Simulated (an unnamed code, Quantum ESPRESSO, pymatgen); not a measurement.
# BaZrO3: is the PBE cell converged?

A determination of BaZrO3 (Journal of Solid State Chemistry 175 170 2003; from the Crystallography Open Database) has the symmetry Pm-3m by its coordinates and, in the standard setting, a = 4.1913 Å; the temperature isn't stated. No second independent entry passed a screen for date, conditions and known doubts. An edge of 4.192 Å at 300 K is reported in arxiv:cond-mat/0602127. The calculations give a static lattice, without the thermal and zero-point expansion that the measured cell holds, so a cell somewhat smaller than measured can be the better one. Before PBE is judged against this, how far do numerical settings and the program move its result?

Program: the unnamed code. Level of theory: plane-wave DFT, scalar-relativistic, without spin-orbit coupling; levels PBE, program as each step says. Results are calculated unless marked as measured.

### Step 1. Set-up

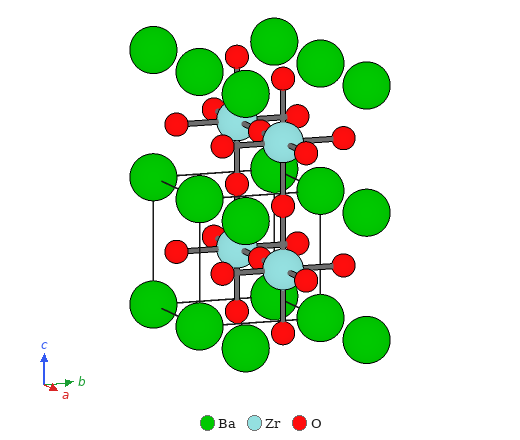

The cell as given, slightly off an axis (barium green, zirconium light teal, oxygen red). 2×1×2 cells are drawn. Some periodic images of atoms are drawn too.

### Step 2. PBE, the base run

PBE is the base level; it sets the cell against which the other runs are read. The cutoff is 420 eV.

The input, input.yaml:

```yaml
crystal:
  lattice:
    - [4.19134, 0.0, 0.0]
    - [0.0, 4.19134, 0.0]
    - [0.0, 0.0, 4.19134]
  atoms:
    - { symbol: Ba, position: [0.0, 0.0, 0.0] }
    - { symbol: Zr, position: [0.5, 0.5, 0.5] }
    - { symbol: O, position: [0.0, 0.5, 0.5] }
    - { symbol: O, position: [0.5, 0.0, 0.5] }
    - { symbol: O, position: [0.5, 0.5, 0.0] }
kpoints:
  mp_grid: { grid: [6, 6, 6] }
scf:
  occupations: { method: fermi_dirac, width: 0.05 }
hamiltonian:
  xc: pbe
  pseudopotentials: { kind: paw, paw: { folder: soft_1 } }
relax:
  f_tol: 0.01
  max_steps: 60
  cell: { stress_tol: 0.02 }
output:
  forces: true
  stress: true
  write_density: true
  write_potential: true
  elf: true
  volumetric_format: npy
```

Started as:

```console
$ dft run input.yaml --threads 4 --pin off --max-ram 10240MiB --backend cpu --events-out ev --progress --plain --runs-dir out
```

Numbers of over 12 decimals in the logs are rounded to 6 here.

What it wrote:

```text
Engine: dft, aarch64-unknown-linux-gnu
Pseudopotentials: kind: paw
Pseudopotential: Ba, paw, valence charge 10, recommended cutoff 420 eV (normal), soft_1/Ba.paw
Pseudopotential: Zr, paw, valence charge 12, recommended cutoff 420 eV (normal), soft_1/Zr.paw
Pseudopotential: O, paw, valence charge 6, recommended cutoff 420 eV (normal), soft_1/O.paw
Functional definition: PBE
  parameter kappa = 0.804
  parameter beta = 0.066725
  exchange = pbe_x(kappa = kappa, mu = beta*pi^2/3)
  correlation = pbe_c(beta = beta)
Crystal: 5 atoms, lattice volume = 73.631 Å³
Basis set: ecut = 420 eV, 1419 PW (Γ), exchange–correlation on 60×60×60 points (8 copies of the dense FFT grid, shifted against one another)
Bands: 25, of which v1, the nominal top of the filled ones, is band 20 counted from 1 (19 counted from 0)
Symmetry: 48 space group operations
Space group: Pm-3m (ITA 221), of the structure as read, at distance tolerance 4.2e-5 Å
k-points: 20 of 216
Non-local potential: Ba, projectors of the file, l = 0: 3, l = 1: 2, l = 2: 2, l = 3: 2
Non-local potential: Zr, projectors of the file, l = 0: 3, l = 1: 2, l = 2: 2, l = 3: 1
Non-local potential: O, projectors of the file, l = 0: 2, l = 1: 2, l = 2: 1
PAW form: soft (Blöchl's): semilocal exchange-correlation on the pseudo side does not see the compensation charge
PAW one-centre angular grid: Ba, 194 points (default); XC on 64 Gauss nodes
PAW one-centre angular grid: Zr, 590 points (default); XC on 64 Gauss nodes
PAW one-centre angular grid: O, 110 points (default); XC on 64 Gauss nodes
Initial density: superposition of atomic densities (chi_scale 0.1, normalization cell, long waves kept (reshape's long-wave potential 0.00 eV rms))
Initial wavefunctions: pseudopotential atomic-orbital guess
Functional: x = pbe(κ = 0.804, μ = 0.219515), c = pbe(β = 0.066725)
SCF iter   1: F=—  HF=-11844.912478 eV  |F-HF|=—  |Δ(HF+E_count)|=         —  Δρ=4.94e-2  dr2=1.27e0  ethr=3.10e-3  ⟨swp⟩=8.4  Hψ=2741  notcnv=0
preconditioner: auto → Resta (q_TF=auto, 2.464 Å⁻¹)  ε∞=3.9  [insulator: Δε(μ)=2.867 eV  Ē_g=15.195 eV  σ=0.050 eV  W_gap=1.00  n_scr=18 (ndim 8)  ℏωp=26.0 eV  f_vac=0.000  D(μ)=0.00/eV (n_scr^D=0)  ε∞_Penn≈3.9]
SCF iter   2: F=—  HF=-11844.837797 eV  |F-HF|=—  |Δ(HF+E_count)|=   7.47e-2  Δρ=2.31e-2  dr2=3.93e-1  ethr=3.10e-3  ⟨swp⟩=2.5  Hψ=947  notcnv=0  defer=19
SCF iter   3: F=—  HF=-11844.856563 eV  |F-HF|=—  |Δ(HF+E_count)|=   1.88e-2  Δρ=1.31e-2  dr2=8.95e-2  ethr=9.82e-4  ⟨swp⟩=2.9  Hψ=904  notcnv=0  defer=19
SCF iter   4: F=—  HF=-11844.865745 eV  |F-HF|=—  |Δ(HF+E_count)|=   9.18e-3  Δρ=2.12e-3  dr2=2.01e-3  ethr=2.24e-4  ⟨swp⟩=2.2  Hψ=903  notcnv=0  defer=19
SCF iter   5: F=—  HF=-11844.868683 eV  |F-HF|=—  |Δ(HF+E_count)|=   2.94e-3  Δρ=2.73e-4  dr2=5.09e-5  ethr=5.03e-6  ⟨swp⟩=2.0  Hψ=809  notcnv=0  defer=19
SCF iter   6: F=—  HF=-11844.868714 eV  |F-HF|=—  |Δ(HF+E_count)|=   3.06e-5  Δρ=5.98e-5  dr2=2.88e-6  ethr=1.27e-7  ⟨swp⟩=2.0  Hψ=887  notcnv=0  defer=19
SCF iter   7: F=—  HF=-11844.868718 eV  |F-HF|=—  |Δ(HF+E_count)|=   3.51e-6  Δρ=1.59e-5  dr2=1.84e-7  ethr=7.21e-9  ⟨swp⟩=2.1  Hψ=813  notcnv=0  defer=19
SCF iter   8: F=-11844.868718 eV  HF=-11844.868718 eV  |F-HF|=2.30e-9  |Δ(HF+E_count)|=   1.29e-7  Δρ=2.57e-6  dr2=3.60e-9  ethr=2.50e-10  ⟨swp⟩=7.8  Hψ=2975  notcnv=0
SCF 1 converged in 8 iterations: F = -11844.868718 eV  dr2 = 3.60e-9
  greatest PAW one-centre occupation: 0.998 electrons in one spin orbital (limit 2), on the Zr atom at site 1 (counted from 0), in its partial waves of l = 0
relax step   1: F+E_penalty+E_count = -11844.86871768 eV  Δ(F+E_penalty+E_count) = +0.000e0 eV  max|allowed force component| = 1.628e-29 eV/Å  Δτ_max = 0.0000 Å  P = +4.047 GPa  Ω = 73.631 Å³  (8 SCF iters, dr2 threshold 1.00e-7 eV, accepted)
[...]
relax step   2: F+E_penalty+E_count = -11844.88118018 eV  Δ(F+E_penalty+E_count) = -1.246e-2 eV  max|allowed force component| = 2.196e-30 eV/Å  Δτ_max = 0.0000 Å  P = -1.853 GPa  Ω = 76.428 Å³  energy of the carried Pulay correction = -5.067e-3 eV  (5 SCF iters, dr2 threshold 5.00e-7 eV, accepted)
[...]
relax step   3: F+E_penalty+E_count = -11844.88825558 eV  Δ(F+E_penalty+E_count) = -7.075e-3 eV  max|allowed force component| = 6.008e-30 eV/Å  Δτ_max = 0.0000 Å  P = -0.073 GPa  Ω = 75.527 Å³  energy of the carried Pulay correction = -3.455e-3 eV  (5 SCF iters, dr2 threshold 5.00e-7 eV, accepted)
[...]
relax step   4: F+E_penalty+E_count = -11844.88832736 eV  Δ(F+E_penalty+E_count) = -7.178e-5 eV  max|allowed force component| = 4.457e-30 eV/Å  Δτ_max = 0.0000 Å  P = -0.001 GPa  Ω = 75.491 Å³  energy of the carried Pulay correction = -3.392e-3 eV  (4 SCF iters, dr2 threshold 1.32e-8 eV, accepted)
[...]
relax step   5: F+E_penalty+E_count = -11844.89246761 eV  Δ(F+E_penalty+E_count) = -4.140e-3 eV  max|allowed force component| = 9.979e-30 eV/Å  Δτ_max = 0.0000 Å  P = +0.093 GPa  Ω = 75.491 Å³  stress off target by 9.34e-2 GPa  SCF on the basis re-selected at this cell (its energy is not comparable with the rows above)  (6 SCF iters)
[...]
relax step   6: F+E_penalty+E_count = -11844.89240016 eV  Δ(F+E_penalty+E_count) = +6.745e-5 eV  max|allowed force component| = 6.705e-30 eV/Å  Δτ_max = 0.0000 Å  P = +0.002 GPa  Ω = 75.537 Å³  energy of the carried Pulay correction = -8.104e-5 eV  (4 SCF iters, dr2 threshold 2.18e-8 eV, accepted)
[...]
relax step   7: F+E_penalty+E_count = -11844.89249541 eV  Δ(F+E_penalty+E_count) = -9.525e-5 eV  max|allowed force component| = 7.862e-30 eV/Å  Δτ_max = 0.0000 Å  P = +0.002 GPa  Ω = 75.537 Å³  stress off target by 2.50e-3 GPa  SCF on the basis re-selected at this cell (its energy is not comparable with the rows above)  (5 SCF iters)
basis re-selected at this cell: Δ(F+E_penalty+E_count) = -9.525e-5 eV, ΔP = +0.001 GPa vs the last step (what re-selecting the basis moved, of the pressure what is left beyond the Pulay correction that the steps carried, after the strain that the cell walked since its last selection, with what the two solves' SCF thresholds leave and, on support functions, any second-order correction that the steps lacked; it is no m [...]
SCF converged after 5 iterations
Free energy (F): -11844.892495 eV
Harris-Foulkes:  -11844.892495 eV  (|F-HF|=1.46e-11)
Internal energy: -11844.892495 eV  (E = F + TS)
E sigma→0 (E₀):  -11844.892495 eV
Fermi energy:    11.100500 eV
--- Per-component energies (eV) ---
  E_band       = -106.060379
  E_kinetic    = 982.739800
  E_local      = -1965.952688  (includes V_loc(G=0)·N_el)
  E_nonlocal   = 321.505253
  E_hartree    = 704.691334
  E_xc         = -571.109546
  E_vxc        = -589.396900  (∫ρ·V_xc dr)
  E_paw        = -8645.847279  (= ΣΔE_a)
  E_vpaw       = -264.340851  (= ΣTr[D̂ρ^β])
  E_aug_tail   = 0.002291  (compensation charges beyond the density's cutoff)
  E_ewald      = -2670.921660
  E_smearing   = -0.000000  (= −TS)
  E_closure    = -0.000000  (closes the sum)
  Σ components = -11844.892495   (vs F -11844.892495, Δ=0.00e0)
--- Forces (eV/Å), atoms counted from 1 ---
  atom   1  Ba    -0.00000000    -0.00000000     0.00000000
  atom   2  Zr    -0.00000000     0.00000000    -0.00000000
  atom   3  O      0.00000000    -0.00000000     0.00000000
  atom   4  O      0.00000000     0.00000000     0.00000000
  atom   5  O     -0.00000000    -0.00000000     0.00000000
  max |Σ_I F_I| component: 7.76e-30 eV/Å
--- Stress (GPa, compression-positive) ---
        0.002496      -0.000000       0.000000
       -0.000000       0.002496      -0.000000
        0.000000      -0.000000       0.002496
  P = ⅓ Tr σ = 0.0025 GPa (0.025 kbar)
--- Band table (eV; the first three rows and the last of 20) ---
  k-point 0: bands = [... 16 lower, 8.5202, 9.2594, 9.2594, 9.2594, 12.6658, 12.6658, 12.6658, 14.1931, ... 1 higher]
  k-point 1: bands = [... 16 lower, 8.3474, 8.6403, 9.1717, 9.1717, 12.7435, 13.2392, 13.2392, 14.5916, ... 1 higher]
  k-point 2: bands = [... 16 lower, 7.9765, 8.0435, 9.0611, 9.0611, 12.9167, 14.3874, 14.3874, 15.4268, ... 1 higher]
  k-point 19: bands = [... 16 lower, 7.0025, 9.4791, 9.4791, 9.4791, 15.4483, 15.4483, 15.4483, 16.2624, ... 1 higher]
--- Relaxed structure (5 steps of the walk, 5 accepted, 2 SCFs on fresh bases) ---
  F+E_penalty+E_count = -11844.89249541 eV   max|allowed force component| = 7.862e-30 eV/Å   (the final SCF, on the basis selected at the relaxed cell)
  cell:  # Å, volume = 75.5371 Å³
    - [4.227206, 0, 0]
    - [0, 4.227206, 0.0]
    - [0, 0.0, 4.227206]
  atoms:
    - { symbol: Ba, position: [0, 0, 0] }
    - { symbol: Zr, position: [0.5, 0.5, 0.5] }
    - { symbol: O, position: [0, 0.5, 0.5] }
    - { symbol: O, position: [0.5, 0, 0.5] }
    - { symbol: O, position: [0.5, 0.5, 0] }
```

Run time: 4.6 s. Hardware: 4 threads of Arm Neoverse V2, shared host; peak memory 0.39 GiB.

Step by step:

```tsv
step	energy less that of the first step (eV)	largest force component (eV/Å)	pressure (GPa)	volume (Å³)
1	0.0000	0.0000	4.05	73.63
2	-0.0125	0.0000	-1.85	76.43
3	-0.0195	0.0000	-0.07	75.53
4	-0.0196	0.0000	0.00	75.49
5*	-0.0238	0.0000	0.09	75.49
6	-0.0237	0.0000	0.00	75.54
7*	-0.0238	0.0000	0.00	75.54
```

Relaxation steps marked * repeat the geometry before them on a plane-wave basis chosen anew for their cell, so energy and pressure can jump there.

The run keeps the 48 symmetry operations that it works with, so distortions that break them were not tested.

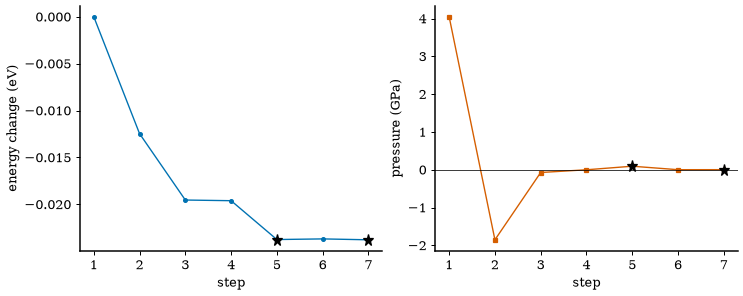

Energy and pressure along the relaxation. Stars mark steps on a basis chosen anew.

```tsv
conventional cell, symmetrised	before	after	change
a (Å)	4.191	4.227	+0.9 %
b (Å)	4.191	4.227	+0.9 %
c (Å)	4.191	4.227	+0.9 %
volume (Å³/atom)	14.73	15.11	+2.6 %
```

The relaxed structure:

```xyz
5
Lattice="4.2272 0.0000 0.0000 0.0000 4.2272 0.0000 0.0000 0.0000 4.2272" Properties=species:S:1:pos:R:3 pbc="T T T"
Ba    0.0000    0.0000    0.0000
Zr    2.1136    2.1136    2.1136
O     0.0000    2.1136    2.1136
O     2.1136    0.0000    2.1136
O     2.1136    2.1136    0.0000
```

Conventional cell: a = 4.2272 Å (+0.86 %); volume 15.107 Å³ an atom.

PBE: volume error +2.6 %.

### Step 3. PBE, k-mesh 3×3×3

This run takes the base input with another k-mesh, to see whether the cell has converged in Brillouin-zone sampling.

Changes to input.yaml since step 2:

```diff
@@ -12,3 +12,3 @@
 kpoints:
-  mp_grid: { grid: [6, 6, 6] }
+  mp_grid: { grid: [3, 3, 3] }
 scf:
@@ -25,5 +25 @@
   stress: true
-  write_density: true
-  write_potential: true
-  elf: true
-  volumetric_format: npy
```

What it wrote:

```text
[...]
Crystal: 5 atoms, lattice volume = 73.631 Å³
Basis set: ecut = 420 eV, 1419 PW (Γ), exchange–correlation on 60×60×60 points (8 copies of the dense FFT grid, shifted against one another)
Bands: 25, of which v1, the nominal top of the filled ones, is band 20 counted from 1 (19 counted from 0)
Symmetry: 48 space group operations
[...]
k-points: 4 of 27
[...]
P = ⅓ Tr σ = 0.0023 GPa (0.023 kbar)
--- Relaxed structure (5 steps of the walk, 5 accepted, 2 SCFs on fresh bases) ---
[...]
cell:  # Å, volume = 75.6176 Å³
    - [4.228708, 0, 0]
    - [0, 4.228708, 0]
    - [0, 0, 4.228708]
  atoms:
    - { symbol: Ba, position: [0, 0, 0] }
    - { symbol: Zr, position: [0.5, 0.5, 0.5] }
    - { symbol: O, position: [0, 0.5, 0.5] }
    - { symbol: O, position: [0.5, 0, 0.5] }
    - { symbol: O, position: [0.5, 0.5, 0] }
[key lines of the parts left out:]
SCF converged after 7 iterations
Free energy (F): -11844.824368 eV
Fermi energy:    10.973424 eV
```

The job ended after 1.6 s (4 threads; peak memory 0.34 GiB).

Conventional cell: a = 4.2287 Å (+0.89 %); volume 15.124 Å³ an atom.

PBE, k-mesh 3×3×3: volume error +2.7 %, against +2.6 % for PBE; the edges move by 0.04 % at most.

### Step 4. PBE, cutoff 600 eV

This run takes the base input with another plane-wave cutoff. Stress converges more slowly with the basis than energy does, so cells feel a low cutoff first.

Changes to input.yaml since step 3:

```diff
@@ -12,3 +12,3 @@
 kpoints:
-  mp_grid: { grid: [3, 3, 3] }
+  mp_grid: { grid: [6, 6, 6] }
 scf:
@@ -25 +25,3 @@
   stress: true
+basis:
+  ecutwfc: 600
```

What it wrote:

```text
[...]
Crystal: 5 atoms, lattice volume = 73.631 Å³
Basis set: ecut = 600 eV, 2517 PW (Γ), exchange–correlation on 72×72×72 points (8 copies of the dense FFT grid, shifted against one another)
Bands: 25, of which v1, the nominal top of the filled ones, is band 20 counted from 1 (19 counted from 0)
Symmetry: 48 space group operations
[...]
k-points: 20 of 216
[...]
P = ⅓ Tr σ = 0.0024 GPa (0.024 kbar)
--- Relaxed structure (4 steps of the walk, 4 accepted, 1 SCFs on fresh bases) ---
[...]
cell:  # Å, volume = 75.5308 Å³
    - [4.227088, 0, 0]
    - [0, 4.227088, 0]
    - [0, 0, 4.227088]
  atoms:
    - { symbol: Ba, position: [0, 0, 0] }
    - { symbol: Zr, position: [0.5, 0.5, 0.5] }
    - { symbol: O, position: [0, 0.5, 0.5] }
    - { symbol: O, position: [0.5, 0, 0.5] }
    - { symbol: O, position: [0.5, 0.5, 0] }
[key lines of the parts left out:]
SCF converged after 6 iterations
Free energy (F): -11844.903383 eV
Fermi energy:    11.101448 eV
```

The job ended after 3.9 s (4 threads; peak memory 0.47 GiB; 14 s of CPU time).

Conventional cell: a = 4.2271 Å (+0.85 %); volume 15.106 Å³ an atom.

PBE, cutoff 600 eV: volume error +2.6 %, against +2.6 % for PBE; the edges move by 0.00 % at most.

### Step 5. PBE, k-mesh 8×8×8

This run takes the base input with another k-mesh, to see whether the cell has converged in Brillouin-zone sampling.

Changes to input.yaml since step 4:

```diff
@@ -12,3 +12,3 @@
 kpoints:
-  mp_grid: { grid: [6, 6, 6] }
+  mp_grid: { grid: [8, 8, 8] }
 scf:
@@ -25,3 +25 @@
   stress: true
-basis:
-  ecutwfc: 600
```

What it wrote:

```text
[...]
Crystal: 5 atoms, lattice volume = 73.631 Å³
Basis set: ecut = 420 eV, 1419 PW (Γ), exchange–correlation on 60×60×60 points (8 copies of the dense FFT grid, shifted against one another)
Bands: 25, of which v1, the nominal top of the filled ones, is band 20 counted from 1 (19 counted from 0)
Symmetry: 48 space group operations
[...]
k-points: 35 of 512
[...]
--- Relaxed structure (5 steps of the walk, 5 accepted, 2 SCFs on fresh bases) ---
[...]
cell:  # Å, volume = 75.5367 Å³
    - [4.227198, 0, 0]
    - [0, 4.227198, 0]
    - [0, 0, 4.227198]
  atoms:
    - { symbol: Ba, position: [0, 0, 0] }
    - { symbol: Zr, position: [0.500000, 0.500000, 0.500000] }
    - { symbol: O, position: [0, 0.500000, 0.500000] }
    - { symbol: O, position: [0.500000, 0, 0.500000] }
    - { symbol: O, position: [0.500000, 0.500000, 0] }
[key lines of the parts left out:]
SCF converged after 5 iterations
Free energy (F): -11844.892718 eV
Fermi energy:    11.109204 eV
P = ⅓ Tr σ = 0.0024 GPa (0.024 kbar)
```

It took 5.4 s on 4 threads; peak memory 0.43 GiB.

Conventional cell: a = 4.2272 Å (+0.86 %); volume 15.107 Å³ an atom.

PBE, k-mesh 8×8×8: volume error +2.6 %, against +2.6 % for PBE; the edges move by 0.00 % at most.

### Step 6. PBE, norm-conserving

Norm-conserving potentials replace PAW as a check on the core treatment; they need a much higher cutoff.

Changes to input.yaml since step 5:

```diff
@@ -12,3 +12,3 @@
 kpoints:
-  mp_grid: { grid: [8, 8, 8] }
+  mp_grid: { grid: [6, 6, 6] }
 scf:
@@ -17,3 +17,3 @@
   xc: pbe
-  pseudopotentials: { kind: paw, paw: { folder: soft_1 } }
+  pseudopotentials: { kind: nc }
 relax:
```

What it wrote:

```text
[...]
Crystal: 5 atoms, lattice volume = 73.631 Å³
Basis set: ecut = 1240 eV, 7153 PW (Γ), exchange–correlation on 100×100×100 points (8 copies of the dense FFT grid, shifted against one another)
Bands: 25, of which v1, the nominal top of the filled ones, is band 20 counted from 1 (19 counted from 0)
Symmetry: 48 space group operations
[...]
k-points: 20 of 216
[...]
P = ⅓ Tr σ = 0.0006 GPa (0.006 kbar)
--- Relaxed structure (5 steps of the walk, 5 accepted, 2 SCFs on fresh bases) ---
[...]
cell:  # Å, volume = 75.5097 Å³
    - [4.226695, 0, 0]
    - [0, 4.226695, 0]
    - [0, 0, 4.226695]
  atoms:
    - { symbol: Ba, position: [0, 0, 0] }
    - { symbol: Zr, position: [0.5, 0.5, 0.5] }
    - { symbol: O, position: [0, 0.5, 0.5] }
    - { symbol: O, position: [0.5, 0, 0.5] }
    - { symbol: O, position: [0.5, 0.5, 0] }
[key lines of the parts left out:]
SCF converged after 6 iterations
Free energy (F): -3540.418064 eV
Fermi energy:    11.182315 eV
```

The job ended after 14 s (4 threads; peak memory 0.63 GiB; 52 s of CPU time).

Conventional cell: a = 4.2267 Å (+0.84 %); volume 15.102 Å³ an atom.

PBE, norm-conserving: volume error +2.6 %, against +2.6 % for PBE; the edges move by 0.01 % at most.

(Part 1 of 2 ends here.)

[Logs are printed without paths, hosts, clocks, repeated set-up lines and the standing remarks that a program may print on its own settings, such as how far it seeks lower states.]

[Hosts, paths, dates, database ids (printed as entryN), source tags and the programs' standing remarks are cut or masked in the printed files.]

[Quantum ESPRESSO's closing line is left out.]

[This study's Quantum ESPRESSO runs used version 7.5.]
